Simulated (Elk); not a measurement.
# Which kernel shows the exciton? All-electron spectra of NaH (Fm-3m), part 2 of 2

Wanted: ε₂ and ε(0) of NaH (Fm-3m) at five levels, with cost.

Elk 11.2.3 (patched build); PBE with a scissors shift, linear response and BSE, all-electron APW+lo. Known limits of the many-body steps: not at the basis limit; coarse k mesh; bindings not settled in the k mesh.

So far. Step 8 (Adiabatic LDA kernel): ε(0) = 2.52, tallest peak 8.26 at 8.17 eV. Step 10 (BSE): ε(0) = 3.09, tallest peak 31.9 at 5.77 eV; lowest state 5.741 eV.

**11. BSE, triplet (no exchange term)**

Level of this step: Bethe-Salpeter equation on PBE with a scissors shift, all-electron APW+lo (Elk).

File elk.in:

```
tasks
  185
  186
  187

xctype
  20

rgkmax
  8.5

gmaxvr
  18.0

lmaxapw
  10

lmaxo
  8

nxlo
  2

lorbcnd
  .true.

autolinengy
  .true.

tshift
  .false.

ngridk
  4 4 4

vkloff
  0.05 0.15 0.25

nempty
  10

swidth
  0.00551

scissor
  0.09537

gmaxrf
  2.5

wplot
  325 100 0
  0.0 0.5988

optcomp
  1 1
  2 2
  3 3

nvbse
  3

ncbse
  3

hxbse
  .false.

sppath
  './'

avec
  -0.0000000000 4.5096833651 4.5096833651
  4.5096833651 -0.0000000000 4.5096833651
  4.5096833651 4.5096833651 -0.0000000000

atoms
  2
  'Na.in'
  1
  0.0000000000 0.0000000000 0.0000000000
  'H.in'
  1
  0.5000000000 0.5000000000 0.5000000000
```

The run is started by

```bash
$ OMP_NUM_THREADS=4 elk > log
```

Numbers of over 12 decimals in the logs are rounded to 6 here.

What it wrote:

```text
┌─────────────────────────────────┐
│ Elk code version 11.2.3 started │
└─────────────────────────────────┘

Info(readinput): the functional depends on the density's gradient
 muffin-tin radial points multiplied by    2.00000
 (not where nrmtscf is given)

┌────────────────────┐
│ Current task : 185 │
└────────────────────┘

Info(writehmlbse): setting up BSE Hamiltonian matrix
Info(hmldbse): 1 of 64 k-points
Info(hmldbse): 2 of 64 k-points
[... further progress lines ...]

Info(writehmlbse): BSE Hamiltonian matrix written to HMLBSE.OUT

┌────────────────────┐
│ Current task : 186 │
└────────────────────┘
Info(writeevbse): diagonalising the BSE Hamiltonian matrix

Info(writeevbse):
 BSE eigenvectors and eigenvalues written to EVBSE.OUT
 BSE eigenvalues written to EIGVAL_BSE.OUT

┌────────────────────┐
│ Current task : 187 │
└────────────────────┘

Info(dielectric_bse):
 dielectric tensor written to EPSILON_BSE_ij.OUT
 for components
  i = 1, j = 1
  i = 2, j = 2
  i = 3, j = 3

┌──────────────────┐
│ Elk code stopped │
└──────────────────┘
```

The job ended after 17 s (4 threads of Arm Neoverse V1, shared host; peak memory 0.11 GiB).

The lowest triplet lies at 5.332 eV; without spin-orbit coupling triplets are dark, so no spectrum is read.

**12. BSE, no direct term**

elk.in, as its differences from that of step 11:

```diff
@@ -65,3 +65,3 @@
 
-hxbse
+hdbse
   .false.
```

The run is started by

```bash
$ OMP_NUM_THREADS=4 elk > log
```

What it wrote:

```text
┌─────────────────────────────────┐
│ Elk code version 11.2.3 started │
└─────────────────────────────────┘

Info(readinput): the functional depends on the density's gradient
 muffin-tin radial points multiplied by    2.00000
 (not where nrmtscf is given)

┌────────────────────┐
│ Current task : 185 │
└────────────────────┘

Info(writehmlbse): setting up BSE Hamiltonian matrix
Info(hmlxbse): 1 of 64 k-points
Info(hmlxbse): 3 of 64 k-points
[... further progress lines ...]

Info(writehmlbse): BSE Hamiltonian matrix written to HMLBSE.OUT

┌────────────────────┐
│ Current task : 186 │
└────────────────────┘
Info(writeevbse): diagonalising the BSE Hamiltonian matrix

Info(writeevbse):
 BSE eigenvectors and eigenvalues written to EVBSE.OUT
 BSE eigenvalues written to EIGVAL_BSE.OUT

┌────────────────────┐
│ Current task : 187 │
└────────────────────┘

Info(dielectric_bse):
 dielectric tensor written to EPSILON_BSE_ij.OUT
 for components
  i = 1, j = 1
  i = 2, j = 2
  i = 3, j = 3

┌──────────────────┐
│ Elk code stopped │
└──────────────────┘
```

Wall time 8.1 s (4 threads); peak memory 0.12 GiB.

ε(0) = 2.36, tallest peak 6.39 at 8.27 eV; lowest state 7.360 eV.

**13. BSE, fewer transitions**

elk.in, as its differences from that of step 12:

```diff
@@ -60,9 +60,6 @@
 nvbse
-  3
+  2
 
 ncbse
-  3
-
-hdbse
-  .false.
+  2
```

The run is started by

```bash
$ OMP_NUM_THREADS=4 elk > log
```

What it wrote:

```text
┌─────────────────────────────────┐
│ Elk code version 11.2.3 started │
└─────────────────────────────────┘

Info(readinput): the functional depends on the density's gradient
 muffin-tin radial points multiplied by    2.00000
 (not where nrmtscf is given)

┌────────────────────┐
│ Current task : 185 │
└────────────────────┘

Info(writehmlbse): setting up BSE Hamiltonian matrix
Info(hmlxbse): 1 of 64 k-points
Info(hmlxbse): 2 of 64 k-points
[... further progress lines ...]

Info(writehmlbse): BSE Hamiltonian matrix written to HMLBSE.OUT

┌────────────────────┐
│ Current task : 186 │
└────────────────────┘
Info(writeevbse): diagonalising the BSE Hamiltonian matrix

Info(writeevbse):
 BSE eigenvectors and eigenvalues written to EVBSE.OUT
 BSE eigenvalues written to EIGVAL_BSE.OUT

┌────────────────────┐
│ Current task : 187 │
└────────────────────┘

Info(dielectric_bse):
 dielectric tensor written to EPSILON_BSE_ij.OUT
 for components
  i = 1, j = 1
  i = 2, j = 2
  i = 3, j = 3

┌──────────────────┐
│ Elk code stopped │
└──────────────────┘
```

Run time: 17 s. Hardware: 4 threads; peak memory 0.11 GiB; 75 s of CPU time.

ε(0) = 2.94, tallest peak 29.7 at 5.77 eV; lowest state 5.763 eV.

**14. BSE, beyond Tamm-Dancoff**

elk.in, as its differences from that of step 13:

```diff
@@ -60,6 +60,9 @@
 nvbse
-  2
+  3
 
 ncbse
-  2
+  3
+
+bsefull
+  .true.
```

The run is started by

```bash
$ OMP_NUM_THREADS=4 elk > log
```

What it wrote:

```text
┌─────────────────────────────────┐
│ Elk code version 11.2.3 started │
└─────────────────────────────────┘

Info(readinput): the functional depends on the density's gradient
 muffin-tin radial points multiplied by    2.00000
 (not where nrmtscf is given)

┌────────────────────┐
│ Current task : 185 │
└────────────────────┘

Info(writehmlbse): setting up BSE Hamiltonian matrix
Info(hmlxbse): 1 of 64 k-points
Info(hmlxbse): 2 of 64 k-points
[... further progress lines ...]

Info(writehmlbse): BSE Hamiltonian matrix written to HMLBSE.OUT

┌────────────────────┐
│ Current task : 186 │
└────────────────────┘
Info(writeevbse): diagonalising the BSE Hamiltonian matrix

Info(writeevbse):
 BSE eigenvectors and eigenvalues written to EVBSE.OUT
 BSE eigenvalues written to EIGVAL_BSE.OUT

┌────────────────────┐
│ Current task : 187 │
└────────────────────┘

Info(dielectric_bse):
 dielectric tensor written to EPSILON_BSE_ij.OUT
 for components
  i = 1, j = 1
  i = 2, j = 2
  i = 3, j = 3

┌──────────────────┐
│ Elk code stopped │
└──────────────────┘
```

It took 41 s on 4 threads; peak memory 0.14 GiB.

ε(0) = 3.09, tallest peak 32.0 at 5.77 eV; lowest state 5.738 eV.

**15. The spectra together**

All on the shifted 4×4×4 mesh, broadened by 0.15 eV. Times are wall times on 4 threads of Arm Neoverse V1, shared host, good to a factor of about two. BSE times leave out the screening step.

```
                          level  ε(0)  tallest peak (eV)  height  lowest state (eV)  binding (eV)   time
          independent particles  2.54               8.12    8.53                  -             -    1 s
          RPA with local fields  2.37               8.22    6.45                  -             -  1.9 s
               bootstrap kernel  2.89               7.07    24.2                  -             -    2 s
           adiabatic LDA kernel  2.52               8.17    8.26                  -             -  2.6 s
                            BSE  3.09               5.77    31.9              5.741         1.605   25 s
BSE, triplet (no exchange term)     -                  -       -              5.332         2.014   17 s
            BSE, no direct term  2.36               8.27    6.39              7.360        -0.014  8.1 s
         BSE, fewer transitions  2.94               5.77    29.7              5.763         1.584   17 s
       BSE, beyond Tamm-Dancoff  3.09               5.77    32.0              5.738         1.608   41 s
```

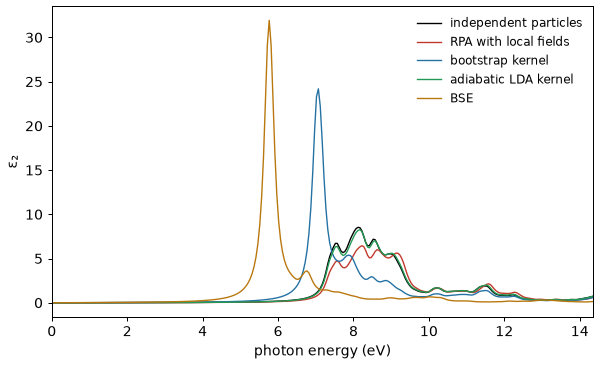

ε₂ at each level.

**16. Outcome**

| Item | Value |
| --- | --- |
| PBE gap | 3.82 eV |
| TB09 gap | 6.76 eV |
| lowest exciton, BSE | 5.74 eV (not settled in the k mesh) |
| kernel nearest to BSE | bootstrap kernel |

Judged by the weight under ε₂ up to 1 eV above the direct gap, bootstrap kernel comes nearest to BSE (87 % of it); the others hold 47 % (independent particles), 45 % (adiabatic LDA kernel) and 34 % (RPA with local fields). BSE puts the lowest exciton at 5.74 eV, 1.60 eV under the least direct gap on this mesh; one mesh cell's Coulomb term is 1.44 eV, so the binding is not shown settled. Local fields lower ε(0) from 2.54 to 2.37. BSE gives 3.09 from its narrow window of bands, against 2.36 without the direct term. The variant «triplet (no exchange term)» moves the lowest state by −0.409 eV. The variant «no direct term» moves the lowest state by +1.619 eV. The variant «fewer transitions» moves the lowest state by +0.021 eV. The variant «beyond Tamm-Dancoff» moves the lowest state by −0.003 eV. The mesh is coarse, so peak shapes are jagged and only trends between levels carry over. The shifted mesh breaks the symmetry, so axes that should agree can differ.

[Paths, hosts, dates, memory and timing lines, banners, echoed tables and standing remarks are left out of the program output.]

[Logs are printed without paths, hosts, clocks, repeated set-up lines and the standing remarks that a program may print on its own settings, such as how far it seeks lower states.]

[Runs of the session that timed out or met a known fault of the program may be left out.]

[Hosts, paths, dates, database ids (printed as entryN), source tags and the programs' standing remarks are cut or masked in the printed files.]
